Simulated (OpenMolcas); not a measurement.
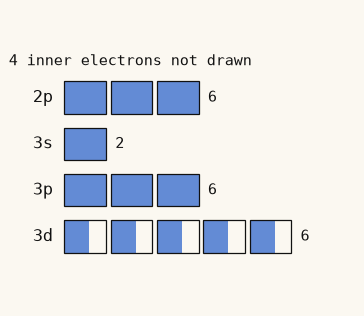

*The outer shells of the leading configuration of the lowest level: a box for each of the 2l + 1 orbitals, shaded by the share of the shell that is filled, with the electron count at the right.*

# Multiconfigurational calculation for Fe²⁺ (part 1 of 2)

- system: Fe²⁺, among 4 point charges of −2 e at 2.26 Å, square (D4h), whose field is part of the energies.
- method: state-averaged CASSCF, active space 6 electrons in the shell 3d, basis ANO-RCC-VDZP, DKH2 scalar Hamiltonian, spin-orbit coupling by RASSI with atomic mean-field integrals (OpenMolcas)

**Input file**
```
&GATEWAY
Coord
1

Fe 0.0 0.0 0.0
Basis=ANO-RCC-VDZP
Group=XYZ
NoMove
AngMom=0.0 0.0 0.0
AMFI
XField
2 Angstrom 0
2.260000 0.000000 0.000000 -2.000000
0.000000 2.260000 0.000000 -2.000000
&SEWARD
&RASSCF
FileOrb=start.orb
Symmetry=1
Spin=5
nActEl=6 0 0
Inactive=3 6
Ras2=5 0
CIRoot=5 5 1
SDav=5
CIMx=300
Iter=120 100
PrWF=0.3
OrbListing=Nothing
MaxOrb=0
>>> COPY $Project.JobIph JOB001
&RASSCF
FileOrb=start.orb
Symmetry=1
Spin=3
nActEl=6 0 0
Inactive=3 6
Ras2=5 0
CIRoot=45 45 1
SDav=45
CIMx=300
Iter=120 100
PrWF=0.3
OrbListing=Nothing
MaxOrb=0
>>> COPY $Project.JobIph JOB002
&RASSCF
FileOrb=start.orb
Symmetry=1
Spin=1
nActEl=6 0 0
Inactive=3 6
Ras2=5 0
CIRoot=50 50 1
SDav=50
CIMx=300
Iter=120 100
PrWF=0.3
OrbListing=Nothing
MaxOrb=0
>>> COPY $Project.JobIph JOB003
&RASSI
NrOfJobIphs=3 5 45 50
1 2 3 4 5
1 2 3 4 5 6 7 8 9 10 11 12 13 14 15 16 17 18 19 20 21 22 23 24 25 26 27
28 29 30 31 32 33 34 35 36 37 38 39 40 41 42 43 44 45
1 2 3 4 5 6 7 8 9 10 11 12 13 14 15 16 17 18 19 20 21 22 23 24 25 26 27
28 29 30 31 32 33 34 35 36 37 38 39 40 41 42 43 44 45 46 47 48 49 50
IphNames
JOB001
JOB002
JOB003
EJob
SpinOrbit
DIPRint=1.0
SOCoupling=1000.0
Subsets=2
Property=9
'ANGMOM' 1 'ANGMOM' 2 'ANGMOM' 3 'MLTPL  1' 1 'MLTPL  1' 2 'MLTPL  1' 3
'AMFI' 1 'AMFI' 2 'AMFI' 3
SOProperty=3
'ANGMOM' 1 'ANGMOM' 2 'ANGMOM' 3
```

The file start.orb holds starting orbitals from an earlier step. A driver script formed the levels outside the program, from RASSI's spin-orbit matrix and the active-space energies, averaged over the components of each term or state.

Hardware: 1 thread of Arm Neoverse V1, 24 GiB of memory available, shared host.

Run as:
```bash
OMP_NUM_THREADS=1 MOLCAS_MEM=1689 MOLCAS_PROJECT=a pymolcas a.inp > a.log  # once for each step of the input, in one work folder
```

**The program's output (extracts)**
```
--- SEWARD ---
Basis set label: FE.ANO-RCC...5S4P2D1F.

      Electronic valence basis set:
      ------------------
      Associated Effective Charge  26.000000 au
      Associated Actual Charge     26.000000 au
      Nuclear Model: Point charge

      Shell  nPrim  nBasis  Cartesian Spherical Contaminant
         s      21       5        X
         p      15       4        X
         d      10       2                 X
         f       6       1                 X
                  Relativistic Douglas-Kroll-Hess integrals:
                    - DKH order of Hamiltonian: 2
                    - DKH order of Properties : 0
                  Atomic mean-field integrals
--- RASSCF ---
Wave function specifications:
      -----------------------------

      Number of closed shell electrons          18
      Number of electrons in active shells       6
      Max number of holes in RAS1 space          0
      Max nr of electrons in RAS3 space          0
      Number of inactive orbitals                9
      Number of active orbitals                  5
      Number of secondary orbitals              20
      Spin quantum number                      2.0
      State symmetry                             1
Orbital specifications:
      -----------------------

      Symmetry species                           1   2
                                                ag  au
      Frozen orbitals                            0   0
      Inactive orbitals                          3   6
      Active orbitals                            5   0
      RAS1 orbitals                              0   0
      RAS2 orbitals                              5   0
      RAS3 orbitals                              0   0
      Secondary orbitals                         7  13
      Deleted orbitals                           0   0
      Number of basis functions                 15  19
      Number of CSFs                             5
      Number of root(s) required                 5
      Iter CI   SX   CI       RASSCF       Energy    max ROT     max BLB   max BLB  Level Ln srch  Step   QN
          iter iter root      energy       change     param      element    value   shift minimum  type update
 Nr of preliminary CI iterations:   1
      Total energies have been shifted. Add                -1000.00 au
        1   1    7    0  -274.22065835    0.00E+00  -1.05E-01*   8  15 1  2.17E-01*  0.15   0.00    SX    NO
        2   1    7    0  -274.25847537   -3.78E-02* -5.29E-02    6  12 2  1.63E-01*  0.33   0.00    SX    NO
        3   1    7    0  -274.27085422   -1.24E-02* -2.96E-02    4  10 2 -8.70E-02*  0.20   0.00    SX    NO
        4   1    7    0  -274.27440437   -3.55E-03* -2.23E-02    6  12 2  5.97E-02*  0.28   0.00    SX    NO
        5   1    7    0  -274.27617200   -1.77E-03* -7.79E-03    5  11 2 -4.04E-02*  0.23   0.61    QN   YES
        6   1    6    0  -274.27742899   -1.26E-03*  3.25E-03    6   9 1 -2.29E-03*  0.25   1.03    QN   YES
        7   1    5    0  -274.27744861   -1.96E-05*  2.68E-03    6   9 1 -1.14E-03*  0.25   1.83    LS   YES
        8   1    5    0  -274.27745367   -5.06E-06* -4.64E-04    5  11 2  1.11E-03*  0.25   1.01    QN   YES
        9   1    5    0  -274.27745467   -1.01E-06*  6.41E-05    4  10 2  1.34E-04*  0.25   1.12    QN   YES
       10   1    4    0  -274.27745469   -1.80E-08* -1.01E-05    5  12 1  1.71E-05   0.25   1.09    QN   YES
       11   1    3    0  -274.27745469   -6.14E-10   2.89E-06    5  12 1  4.61E-06   0.25   1.24    QN   YES
      Convergence after 11 iterations
       12   1    3    0  -274.27745469   -3.48E-11   2.89E-06    6  12 2 -5.07E-07   0.25   1.24    QN   YES
      Natural orbitals and occupation numbers for root  1
      sym 1:   1.000000   1.000000   2.000000   1.000000   1.000000
      Natural orbitals and occupation numbers for root  2
      sym 1:   1.000000   1.000000   1.000000   2.000000   1.000000
      Natural orbitals and occupation numbers for root  3
      sym 1:   1.000000   2.000000   1.000000   1.000000   1.000000
::    RASSCF root number  1 Total energy:  -1274.30826061
::    RASSCF root number  2 Total energy:  -1274.29028490
::    RASSCF root number  3 Total energy:  -1274.29028490
::    RASSCF root number  4 Total energy:  -1274.25695173
::    RASSCF root number  5 Total energy:  -1274.24149132
--- RASSCF ---
Wave function specifications:
      -----------------------------

      Number of closed shell electrons          18
      Number of electrons in active shells       6
      Max number of holes in RAS1 space          0
      Max nr of electrons in RAS3 space          0
      Number of inactive orbitals                9
      Number of active orbitals                  5
      Number of secondary orbitals              20
      Spin quantum number                      1.0
      State symmetry                             1
Orbital specifications:
      -----------------------

      Symmetry species                           1   2
                                                ag  au
      Frozen orbitals                            0   0
      Inactive orbitals                          3   6
      Active orbitals                            5   0
      RAS1 orbitals                              0   0
      RAS2 orbitals                              5   0
      RAS3 orbitals                              0   0
      Secondary orbitals                         7  13
      Deleted orbitals                           0   0
      Number of basis functions                 15  19
      Number of CSFs                            45
      Number of root(s) required                45
      Iter CI   SX   CI       RASSCF       Energy    max ROT     max BLB   max BLB  Level Ln srch  Step   QN
          iter iter root      energy       change     param      element    value   shift minimum  type update
 Nr of preliminary CI iterations:   1
      Total energies have been shifted. Add                -1000.00 au
        1   1    6    0  -274.12316468    0.00E+00  -1.07E-02    8  15 1 -2.16E-02*  0.24   0.00    SX    NO
        2   1    7    0  -274.12376923   -6.05E-04*  4.72E-03    4  12 2 -2.17E-02*  0.21   0.00    SX    NO
        3   1    6    0  -274.12389705   -1.28E-04*  3.83E-03    4  12 2  1.08E-02*  0.23   0.00    SX    NO
        4   1    6    0  -274.12395618   -5.91E-05*  2.67E-03    4  12 2 -8.79E-03*  0.22   0.00    SX    NO
        5   1    6    0  -274.12398492   -2.87E-05*  1.11E-03    4  12 2  6.07E-03*  0.23   0.58    LS   YES
        6   1    5    0  -274.12401583   -3.09E-05* -1.46E-04    5  11 2 -1.28E-04*  0.22   1.01    QN   YES
        7   1    4    0  -274.12401591   -8.02E-08* -1.04E-04    6   9 1 -4.94E-05   0.22   1.71    LS   YES
        8   1    4    0  -274.12401592   -1.68E-08* -1.92E-05    8  15 1  3.22E-05   0.22   1.00    QN   YES
        9   1    4    0  -274.12401593   -3.60E-09  -9.45E-06    4  12 2  1.42E-05   0.22   1.40    QN   YES
      Convergence after  9 iterations
       10   1    4    0  -274.12401593   -3.85E-10  -9.45E-06    4   9 2 -6.81E-07   0.22   1.40    QN   YES
      Natural orbitals and occupation numbers for root  1
      sym 1:   1.737259   1.000787   1.951990   1.000787   0.309177
      Natural orbitals and occupation numbers for root  2
      sym 1:   1.706594   1.179148   1.171238   1.418800   0.524220
      Natural orbitals and occupation numbers for root  3
      sym 1:   1.171238   1.418800   1.706594   1.179148   0.524220
::    RASSCF root number  1 Total energy:  -1274.20174550
::    RASSCF root number  2 Total energy:  -1274.19927187
::    RASSCF root number  3 Total energy:  -1274.19927187
::    RASSCF root number  4 Total energy:  -1274.19699927
::    RASSCF root number  5 Total energy:  -1274.19365200
::    RASSCF root number  6 Total energy:  -1274.19186370
::    RASSCF root number  7 Total energy:  -1274.19186370
::    RASSCF root number  8 Total energy:  -1274.18781766
::    RASSCF root number  9 Total energy:  -1274.18291415
::    RASSCF root number 10 Total energy:  -1274.18129700
::    RASSCF root number 11 Total energy:  -1274.18129700
::    RASSCF root number 12 Total energy:  -1274.18119350
::    RASSCF root number 13 Total energy:  -1274.18048337
::    RASSCF root number 14 Total energy:  -1274.18048337
::    RASSCF root number 15 Total energy:  -1274.17999042
::    RASSCF root number 16 Total energy:  -1274.17111344
::    RASSCF root number 17 Total energy:  -1274.17111344
::    RASSCF root number 18 Total energy:  -1274.17016799
::    RASSCF root number 19 Total energy:  -1274.16820988
::    RASSCF root number 20 Total energy:  -1274.16027149
::    RASSCF root number 21 Total energy:  -1274.16027149
::    RASSCF root number 22 Total energy:  -1274.15352806
::    RASSCF root number 23 Total energy:  -1274.15004484
::    RASSCF root number 24 Total energy:  -1274.15004484
::    RASSCF root number 25 Total energy:  -1274.14396966
::    RASSCF root number 26 Total energy:  -1274.13418970
::    RASSCF root number 27 Total energy:  -1274.13402963
::    RASSCF root number 28 Total energy:  -1274.13402963
::    RASSCF root number 29 Total energy:  -1274.13239203
::    RASSCF root number 30 Total energy:  -1274.13201336
--- RASSCF ---
Wave function specifications:
      -----------------------------

      Number of closed shell electrons          18
      Number of electrons in active shells       6
      Max number of holes in RAS1 space          0
      Max nr of electrons in RAS3 space          0
      Number of inactive orbitals                9
      Number of active orbitals                  5
      Number of secondary orbitals              20
      Spin quantum number                      0.0
      State symmetry                             1
Orbital specifications:
      -----------------------

      Symmetry species                           1   2
                                                ag  au
      Frozen orbitals                            0   0
      Inactive orbitals                          3   6
      Active orbitals                            5   0
      RAS1 orbitals                              0   0
      RAS2 orbitals                              5   0
      RAS3 orbitals                              0   0
      Secondary orbitals                         7  13
      Deleted orbitals                           0   0
      Number of basis functions                 15  19
      Number of CSFs                            50
      Number of root(s) required                50
      Iter CI   SX   CI       RASSCF       Energy    max ROT     max BLB   max BLB  Level Ln srch  Step   QN
          iter iter root      energy       change     param      element    value   shift minimum  type update
 Nr of preliminary CI iterations:   1
      Total energies have been shifted. Add                -1000.00 au
        1   1    6    0  -274.04772070    0.00E+00  -4.14E-03    8  15 1 -7.84E-03*  0.21   0.00    SX    NO
        2   1    6    0  -274.04786485   -1.44E-04*  2.16E-03    4  12 2 -1.10E-02*  0.20   0.00    SX    NO
        3   1    6    0  -274.04789696   -3.21E-05*  1.77E-03    4  12 2  5.89E-03*  0.21   0.00    SX    NO
        4   1    6    0  -274.04791281   -1.58E-05*  1.29E-03    4  12 2 -4.87E-03*  0.20   0.00    SX    NO
        5   1    6    0  -274.04792122   -8.41E-06*  5.49E-04    4  12 2  3.50E-03*  0.21   0.57    LS   YES
        6   1    5    0  -274.04793165   -1.04E-05* -6.41E-05    6  10 2 -5.91E-05   0.20   1.00    QN   YES
        7   1    4    0  -274.04793167   -1.63E-08*  5.26E-05    6   9 1 -2.12E-05   0.20   1.70    QN   YES
        8   1    3    0  -274.04793167   -3.94E-09  -3.15E-06    4  12 2  6.08E-06   0.20   1.04    QN   YES
      Convergence after  8 iterations
        9   1    3    0  -274.04793167   -5.75E-11  -3.15E-06    4  12 2  1.92E-06   0.20   1.04    QN   YES
      Natural orbitals and occupation numbers for root  1
      sym 1:   0.701727   1.003082   1.305525   1.003082   1.986584
      Natural orbitals and occupation numbers for root  2
      sym 1:   0.767536   1.001794   1.236054   1.001794   1.992821
      Natural orbitals and occupation numbers for root  3
      sym 1:   0.424229   1.605588   1.549162   1.266258   1.154764
::    RASSCF root number  1 Total energy:  -1274.15743082
::    RASSCF root number  2 Total energy:  -1274.15716727
::    RASSCF root number  3 Total energy:  -1274.14524963
::    RASSCF root number  4 Total energy:  -1274.14524963
::    RASSCF root number  5 Total energy:  -1274.14319480
::    RASSCF root number  6 Total energy:  -1274.13914873
::    RASSCF root number  7 Total energy:  -1274.13914873
::    RASSCF root number  8 Total energy:  -1274.13878615
::    RASSCF root number  9 Total energy:  -1274.13489583
::    RASSCF root number 10 Total energy:  -1274.13303148
::    RASSCF root number 11 Total energy:  -1274.13124718
::    RASSCF root number 12 Total energy:  -1274.13055438
::    RASSCF root number 13 Total energy:  -1274.13055438
::    RASSCF root number 14 Total energy:  -1274.12260242
::    RASSCF root number 15 Total energy:  -1274.12260242
::    RASSCF root number 16 Total energy:  -1274.11999703
::    RASSCF root number 17 Total energy:  -1274.11743874
::    RASSCF root number 18 Total energy:  -1274.11204285
::    RASSCF root number 19 Total energy:  -1274.11182040
::    RASSCF root number 20 Total energy:  -1274.11022091
::    RASSCF root number 21 Total energy:  -1274.10952048
::    RASSCF root number 22 Total energy:  -1274.10952048
::    RASSCF root number 23 Total energy:  -1274.10913345
::    RASSCF root number 24 Total energy:  -1274.10240218
::    RASSCF root number 25 Total energy:  -1274.10049280
::    RASSCF root number 26 Total energy:  -1274.08375650
::    RASSCF root number 27 Total energy:  -1274.08375650
::    RASSCF root number 28 Total energy:  -1274.07804639
::    RASSCF root number 29 Total energy:  -1274.07804639
::    RASSCF root number 30 Total energy:  -1274.05229079
```

(Continued in part 2.) Outcome of the run: converged.

Time and hardware: the OpenMolcas run behind this took 24 s of wall time on one thread of Arm Neoverse V1. The machine was shared with other jobs, which can slow a run.
